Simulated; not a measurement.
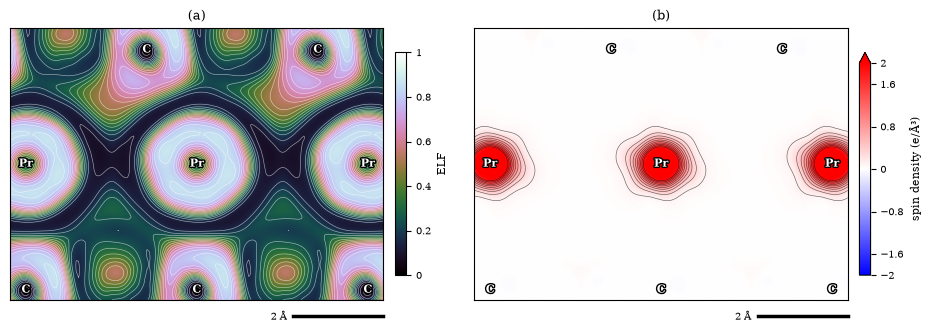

*PrNiC2. (a) electron localisation function; (b) magnetisation density (up minus down) on the (101) plane of the conventional cell.*

Space group P1; a structure from a database of computed crystals, not necessarily the ambient phase; changed on purpose from its base cell (atoms moved at random by about 0.05 A); the SCF solution may not be the lowest one; no Hubbard U on the f states and no spin–orbit coupling; spin-polarised.

The calculation used Kohn-Sham DFT of a periodic cell, PBE, built-in PAW.

The density is the valence pseudo-density of a PAW calculation; it isn't the true density close to the nuclei.

```cif
data_structure
_symmetry_space_group_name_H-M 'P 1'
_symmetry_Int_Tables_number 1
_cell_length_a 3.7994
_cell_length_b 3.7994
_cell_length_c 3.9094
_cell_angle_alpha 90.000
_cell_angle_beta 90.000
_cell_angle_gamma 107.032
_cell_volume 53.96
loop_
_atom_site_label
_atom_site_type_symbol
_atom_site_fract_x
_atom_site_fract_y
_atom_site_fract_z
_atom_site_occupancy
Pr1 Pr 0.00427 0.98806 0.99497 1
Ni1 Ni 0.60776 0.39188 0.49954 1
C1 C 0.14987 0.54993 0.50037 1
C2 C 0.45707 0.82939 0.50012 1
```

Question: What do the fields say about this system?

Answer: The plane passes through Pr and C nuclei.
Atoms just off the plane (Ni, 0.3 Å away and C, 0.9 Å away) can leave unmarked features too.
Pr–C (2.77 Å): the ELF is about 0.10 at the midpoint: no shared electron pair shows on this line.
Pr–C (2.80 Å): the ELF peaks at about 0.80 in the valence shell of C, 0.7 Å from its nucleus, and drops to about 0.10 between the two atoms; no shared electron pair shows on this line.
The features right at Pr lie inside the PAW spheres, where the map follows smoothed inner orbitals and isn't to be read closely.
The spin density sits on Pr: +2.1 μB in one cell of 4 atoms: parallel moments, as they must be, since the calculation's own cell holds one magnetic site. The cell of the calculation (4 atoms) carries 2.4 μB of net spin moment.

Run time: the PBE single point behind this (4 atoms in its input) took 92 s on 2 threads of Arm Neoverse V2, with a peak memory of 0.67 GiB. Launch command: `dft run input.yaml --threads 2 --pin off --max-ram 5120MiB --backend cpu --events-out ev --progress --plain --runs-dir out`. The host was shared, and the program was a development build.
